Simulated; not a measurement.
## C₄H₄F₄: molecular dynamics (part 1 of 2)

C₄H₄F₄, SMILES FC(F)C=CC(F)F, computed with RKS BLYP-d3bj/def2-SVP.

The geometry comes from this level: PBE0-D4/def2-TZVP. Figures and captions count atoms from 1; the log counts them from 0 in places.

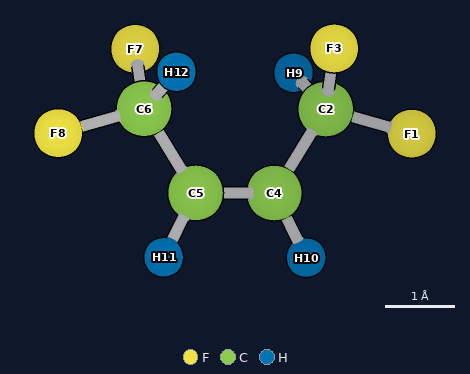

**Figure 1.** The starting structure (ball-and-stick view, seen at a tilt; atoms are numbered from 1 in the order of the input). Bond lengths as drawn: C–C 1.32 to 1.50 Å, C–F 1.36 Å and C–H 1.08 to 1.09 Å.

Input file
```yaml
crystal:
  periodic: [false, false, false]
  atoms:
    - {symbol: F, position_ang: [2.331280, 0.914686, 1.299882]}
    - {symbol: C, position_ang: [1.065628, 0.824387, 0.820704]}
    - {symbol: F, position_ang: [0.260163, 0.485993, 1.863519]}
    - {symbol: C, position_ang: [1.018703, -0.221667, -0.250218]}
    - {symbol: C, position_ang: [-0.085988, -0.749780, -0.753416]}
    - {symbol: C, position_ang: [-1.480484, -0.386039, -0.345322]}
    - {symbol: F, position_ang: [-1.644146, 0.964499, -0.333113]}
    - {symbol: F, position_ang: [-2.355362, -0.891372, -1.250218]}
    - {symbol: H, position_ang: [0.761990, 1.817748, 0.477517]}
    - {symbol: H, position_ang: [1.988440, -0.537672, -0.618467]}
    - {symbol: H, position_ang: [-0.022311, -1.514205, -1.519877]}
    - {symbol: H, position_ang: [-1.760913, -0.761777, 0.643007]}
basis:
  gaussian: {orbitals: def2-SVP}
hamiltonian: {xc: {name: BLYP}, dispersion: d3bj}
md: {timestep: 2 fs, n_steps: 20, ensemble: nvt_nose_hoover, temperature: 500, initial_velocities: maxwell_boltzmann, seed: 905}
```

Hardware: 4 threads of Arm Neoverse V2, 23 GiB of memory available, shared host.

Command:
```bash
dft run in.yaml --threads 4 --pin off --events-out ev --progress --plain --max-ram 11315MiB
```

Log
```
Functional definition: BLYP
  name "BLYP"
  cite "Becke, Phys. Rev. A 38, 3098 (1988) doi:10.1103/PhysRevA.38.3098"
  cite "Lee, Yang & Parr, Phys. Rev. B 37, 785 (1988) doi:10.1103/PhysRevB.37.785"
  parameter beta = 0.0042
  parameter a = 0.04918
  parameter b = 0.132
  parameter c = 0.2533
  parameter d = 0.349
  exchange = b88_x(beta = beta)
  correlation = lyp_c(a = a, b = b, c = c, d = d)
1456 factors; their error is unknown
mean field evaluation 1: about -15058.9517 eV, gradient 5.4e1 eV
mean field evaluation 2: about -15055.9844 eV, gradient 6.6e1 eV
mean field evaluation 4: about -15065.4021 eV, gradient 3.4e0 eV
mean field evaluation 8: about -15065.4230 eV, gradient 4.6e-2 eV
mean field evaluation 16: about -15065.3218 eV, gradient 6.4e-4 eV
mean field -15065.32182107 eV, -553.6403652824 hartree, gradient 2.5e-5 eV, S^2 0.000000; 0 other end points of the search recorded, 0 dependent functions left out
the calculation of the forces begins
reference -15065.32209311 eV, -553.6403752796 hartree; 32, 32 occupied and 100, 100 virtual orbitals, 1456 factors
md step     0: t =     0.00 fs  T =   500.0 K  F+E_penalty+E_count = -15065.81380458 eV  E_kin = 0.646300 eV  conserved = -15065.16750459 eV  (29 SCF iters)
these checks for a lower state are left out or cut short: starts, cluster_reference, orbital_swaps, neighbouring_geometries, increment
1456 factors; their error is unknown
mean field -15065.13278482 eV, -553.6334183283 hartree, gradient 9.1e-6 eV, S^2 0.000000; 0 other end points of the search recorded, 0 dependent functions left out
[... from here on the field's lines of each further geometry are left out, up to the last ...]
md step     1: t =     2.00 fs  T =   383.2 K  F+E_penalty+E_count = -15065.62493718 eV  E_kin = 0.495298 eV  conserved = -15065.12965077 eV  (33 SCF iters, 3 dispersion substeps)
md step     2: t =     4.00 fs  T =   280.4 K  F+E_penalty+E_count = -15065.49289782 eV  E_kin = 0.362447 eV  conserved = -15065.13054672 eV  (33 SCF iters, 3 dispersion substeps)
md step     3: t =     6.00 fs  T =   242.6 K  F+E_penalty+E_count = -15065.45739386 eV  E_kin = 0.313611 eV  conserved = -15065.14406089 eV  (32 SCF iters, 3 dispersion substeps)
md step     4: t =     8.00 fs  T =   216.5 K  F+E_penalty+E_count = -15065.39037363 eV  E_kin = 0.279863 eV  conserved = -15065.11107106 eV  (33 SCF iters, 3 dispersion substeps)
md step     5: t =    10.00 fs  T =   325.4 K  F+E_penalty+E_count = -15065.57935690 eV  E_kin = 0.420574 eV  conserved = -15065.15983435 eV  (32 SCF iters, 3 dispersion substeps)
md step     6: t =    12.00 fs  T =   336.3 K  F+E_penalty+E_count = -15065.56241195 eV  E_kin = 0.434686 eV  conserved = -15065.12949984 eV  (33 SCF iters, 3 dispersion substeps)
md step     7: t =    14.00 fs  T =   360.1 K  F+E_penalty+E_count = -15065.59983475 eV  E_kin = 0.465500 eV  conserved = -15065.13698765 eV  (33 SCF iters, 3 dispersion substeps)
md step     8: t =    16.00 fs  T =   382.9 K  F+E_penalty+E_count = -15065.64383517 eV  E_kin = 0.494879 eV  conserved = -15065.15265680 eV  (33 SCF iters, 3 dispersion substeps)
md step     9: t =    18.00 fs  T =   297.9 K  F+E_penalty+E_count = -15065.50029436 eV  E_kin = 0.385122 eV  conserved = -15065.11992414 eV  (34 SCF iters, 3 dispersion substeps)
md step    10: t =    20.00 fs  T =   281.2 K  F+E_penalty+E_count = -15065.51109532 eV  E_kin = 0.363533 eV  conserved = -15065.15332943 eV  (33 SCF iters, 3 dispersion substeps)
md step    11: t =    22.00 fs  T =   210.3 K  F+E_penalty+E_count = -15065.39325054 eV  E_kin = 0.271841 eV  conserved = -15065.12815284 eV  (33 SCF iters, 3 dispersion substeps)
md step    12: t =    24.00 fs  T =   205.9 K  F+E_penalty+E_count = -15065.38672461 eV  E_kin = 0.266138 eV  conserved = -15065.12828466 eV  (33 SCF iters, 3 dispersion substeps)
md step    13: t =    26.00 fs  T =   293.2 K  F+E_penalty+E_count = -15065.52186252 eV  E_kin = 0.378948 eV  conserved = -15065.15191464 eV  (33 SCF iters, 3 dispersion substeps)
md step    14: t =    28.00 fs  T =   293.4 K  F+E_penalty+E_count = -15065.49400002 eV  E_kin = 0.379267 eV  conserved = -15065.12539779 eV  (33 SCF iters, 3 dispersion substeps)
md step    15: t =    30.00 fs  T =   326.6 K  F+E_penalty+E_count = -15065.56380528 eV  E_kin = 0.422114 eV  conserved = -15065.15425506 eV  (32 SCF iters, 3 dispersion substeps)
md step    16: t =    32.00 fs  T =   264.8 K  F+E_penalty+E_count = -15065.46609473 eV  E_kin = 0.342218 eV  conserved = -15065.13837124 eV  (32 SCF iters, 3 dispersion substeps)
md step    17: t =    34.00 fs  T =   202.5 K  F+E_penalty+E_count = -15065.37001905 eV  E_kin = 0.261800 eV  conserved = -15065.12435931 eV  (52 SCF iters, 3 dispersion substeps)
md step    18: t =    36.00 fs  T =   238.5 K  F+E_penalty+E_count = -15065.44487132 eV  E_kin = 0.308304 eV  conserved = -15065.15440790 eV  (32 SCF iters, 3 dispersion substeps)
md step    19: t =    38.00 fs  T =   189.1 K  F+E_penalty+E_count = -15065.34459889 eV  E_kin = 0.244401 eV  conserved = -15065.11981036 eV  (32 SCF iters, 3 dispersion substeps)
the calculation of the forces begins
reference -15064.95217814 eV, -553.6267811553 hartree; 32, 32 occupied and 100, 100 virtual orbitals, 1456 factors
1456 factors; their error is unknown
mean field evaluation 192: about -15064.9519 eV, gradient 8.6e-6 eV
mean field -15064.95190697 eV, -553.6267711898 hartree, gradient 8.6e-6 eV, S^2 0.000000; 1 other end points of the search recorded, 0 dependent functions left out
the calculation of the forces begins
reference -15064.95217814 eV, -553.6267811553 hartree; 32, 32 occupied and 100, 100 virtual orbitals, 1456 factors
md step    20: t =    40.00 fs  T =   247.0 K  F+E_penalty+E_count = -15065.44687317 eV  E_kin = 0.319245 eV  conserved = -15065.14920199 eV  (52 SCF iters, 3 dispersion substeps)
```

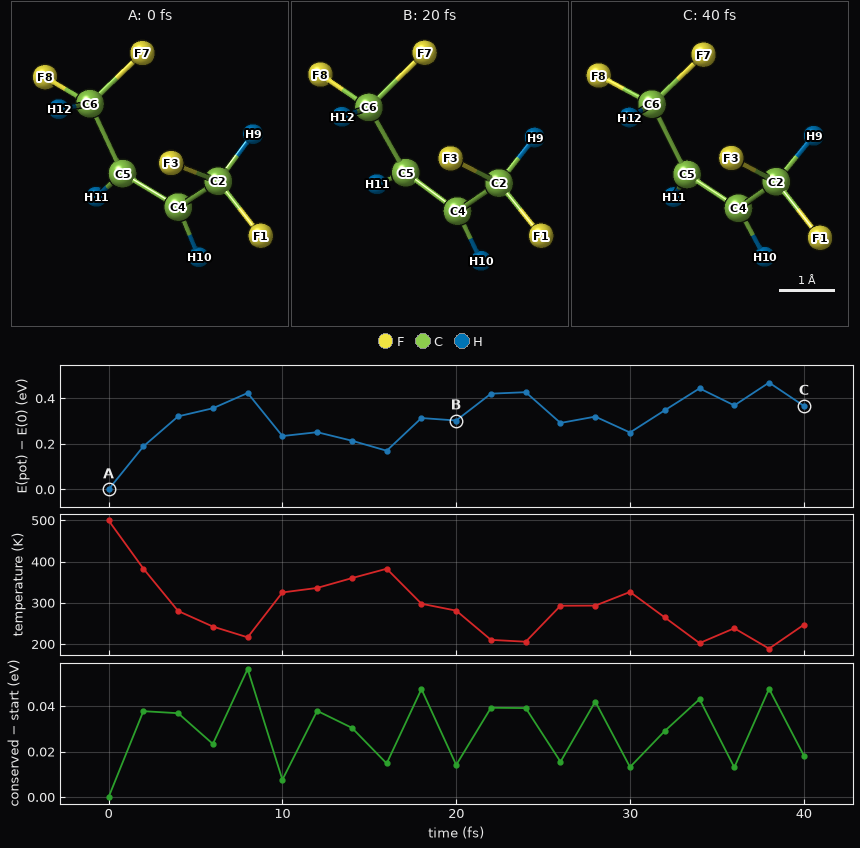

**Figure 2.** Frames of the molecular dynamics (ball-and-stick, seen at a tilt) above the curves, on which the letters mark them. The trajectory kept here has 21 frames over 40 fs. The temperature starts at 500 K, ranges from 189 to 500 K and averages 250 K over the second half. The potential energy ends 0.367 eV above its first value. The conserved quantity stays within 0.056 eV. After an unweighted best fit of the last frame on the first, the root-mean-square displacement is 0.16 Å, and H11 has moved furthest (0.28 Å).

```
Total energy: -15065.44714435 eV, -553.6449708279 hartree
Atom 0 at     2.352928     0.895435     1.411777 Å, force    -1.505315    -0.172744    -1.120660 eV/Å
Atom 1 at     1.052872     0.783141     0.788809 Å, force     1.122753     1.624774     0.657304 eV/Å
Atom 2 at     0.187194     0.538832     1.814298 Å, force    -0.257619     0.044481    -0.010335 eV/Å
Atom 3 at     1.041435    -0.238158    -0.279638 Å, force     1.120735    -0.152261     0.233721 eV/Å
Atom 4 at    -0.014226    -0.718366    -0.925053 Å, force    -1.614668     0.729917     0.492503 eV/Å
Atom 5 at    -1.446420    -0.368571    -0.419405 Å, force     1.361532    -1.430586     1.789086 eV/Å
Atom 6 at    -1.603489     0.970401    -0.306088 Å, force    -0.366671     1.323523    -0.852320 eV/Å
Atom 7 at    -2.446920    -0.942164    -1.119341 Å, force    -0.190152     0.073411    -0.701509 eV/Å
Atom 8 at     0.802902     1.775428     0.254182 Å, force     0.321895    -0.600692     1.082989 eV/Å
Atom 9 at     2.050092    -0.452024    -0.628020 Å, force     0.396496    -0.224994    -0.282499 eV/Å
Atom 10 at     0.182438    -1.306884    -1.797462 Å, force    -0.326541    -0.790113    -0.838869 eV/Å
Atom 11 at    -1.521461    -0.693874     0.654681 Å, force    -0.062443    -0.424716    -0.449411 eV/Å
Dipole moment:     0.127315    -0.149152    -0.314960 e Å
```

Trajectory as extended XYZ (Å, eV, eV/Å), 17 of the 21 frames kept, from step=0 to step=20
```
12
Properties=species:S:1:pos:R:3:forces:R:3 step=0 time_fs=0.0 energy=-15065.81380 temperature=500.0
F     2.3313    0.9147    1.2999    0.8949   0.0954   0.2450
C     1.0656    0.8244    0.8207    0.1159   0.0177  -0.1798
F     0.2602    0.4860    1.8635   -0.6892  -0.2438   0.6802
C     1.0187   -0.2217   -0.2502    0.5138   0.2437   0.2650
C    -0.0860   -0.7498   -0.7534   -0.5332  -0.2236  -0.2425
C    -1.4805   -0.3860   -0.3453    0.0624  -0.2042  -0.0160
F    -1.6441    0.9645   -0.3331   -0.0273   0.9925   0.1004
F    -2.3554   -0.8914   -1.2502   -0.5762  -0.4329  -0.5924
H     0.7620    1.8177    0.4775   -0.2268   0.5530  -0.2724
H     1.9884   -0.5377   -0.6185    0.5265  -0.1527  -0.1931
H    -0.0223   -1.5142   -1.5199    0.0179  -0.4164  -0.4049
H    -1.7609   -0.7618    0.6430   -0.0787  -0.2288   0.6106
12
Properties=species:S:1:pos:R:3:forces:R:3 step=1 time_fs=2.0 energy=-15065.62494 temperature=383.2
F     2.3394    0.9168    1.3112    0.0446  -0.0262  -0.2992
C     1.0556    0.8079    0.8009    0.9436  -0.2068   1.2504
F     0.2536    0.4948    1.8677   -0.5706  -0.4737   0.4108
C     1.0126   -0.2266   -0.2614    2.8357   0.4486   0.6544
C    -0.0735   -0.7289   -0.7630   -1.9626  -2.4398  -2.2268
C    -1.4925   -0.3725   -0.3402    1.0252  -1.2298  -0.4963
F    -1.6374    0.9510   -0.3338   -0.3039   1.9739   0.1698
F    -2.3575   -0.8912   -1.2410   -0.7645  -0.4494  -0.7280
H     0.7361    1.7814    0.4998   -0.2982   1.3850  -0.7377
H     2.0133   -0.5740   -0.6098   -0.3800   0.2097   0.0909
H     0.0440   -1.5417   -1.5779   -0.4594   1.0448   1.0726
H    -1.7549   -0.7712    0.6374   -0.1098  -0.2364   0.8392
12
Properties=species:S:1:pos:R:3:forces:R:3 step=2 time_fs=4.0 energy=-15065.49290 temperature=280.4
F     2.3476    0.9189    1.3220   -0.6347  -0.1259  -0.7074
C     1.0485    0.7907    0.7851    0.9548   1.5016   1.9077
F     0.2459    0.5026    1.8728   -0.3736  -0.6151   0.0712
C     1.0156   -0.2302   -0.2704    3.3680   0.3483   0.8112
C    -0.0672   -0.7158   -0.7798   -2.3683  -2.7752  -2.3533
C    -1.5013   -0.3629   -0.3366    1.4654  -2.4087   0.0039
F    -1.6313    0.9416   -0.3341   -0.5359   2.7235   0.2314
F    -2.3612   -0.8920   -1.2333   -0.8867  -0.4317  -0.7513
H     0.6988    1.7982    0.4938    0.2500   0.1752  -0.4848
H     2.0236   -0.6022   -0.5976   -0.5867   0.3571   0.1154
H     0.0927   -1.5291   -1.5949   -0.7540   1.0951   1.1229
H    -1.7531   -0.7896    0.6639    0.1016   0.1559   0.0331
12
Properties=species:S:1:pos:R:3:forces:R:3 step=4 time_fs=8.0 energy=-15065.39037 temperature=216.5
F     2.3592    0.9221    1.3387   -1.3216  -0.1591  -1.0050
C     1.0433    0.7751    0.7730    0.9928   2.7288   2.2965
F     0.2287    0.5145    1.8826    0.0229  -0.5756  -0.5695
C     1.0483   -0.2348   -0.2812   -0.8214  -0.2372   0.3601
C    -0.0752   -0.7111   -0.8299   -0.4767   1.1385   2.1338
C    -1.5040   -0.3687   -0.3286    1.6894  -2.3855  -0.1780
F    -1.6226    0.9398   -0.3332   -0.6414   2.5538   0.3219
F    -2.3741   -0.8961   -1.2222   -0.9061  -0.3863  -0.4911
H     0.6701    1.8096    0.4394    0.6955  -0.8994   0.0290
H     2.0041   -0.6257   -0.5700    0.9283  -0.1380  -0.4140
H     0.1060   -1.4294   -1.5516   -0.3435  -1.9713  -1.9833
H    -1.7329   -0.7980    0.6964    0.1817   0.3314  -0.5004
```

The run behind this (12 atoms in its input) took 32 s on 4 threads of Arm Neoverse V2. The machine was shared, so the time is rough. The program was a development build.
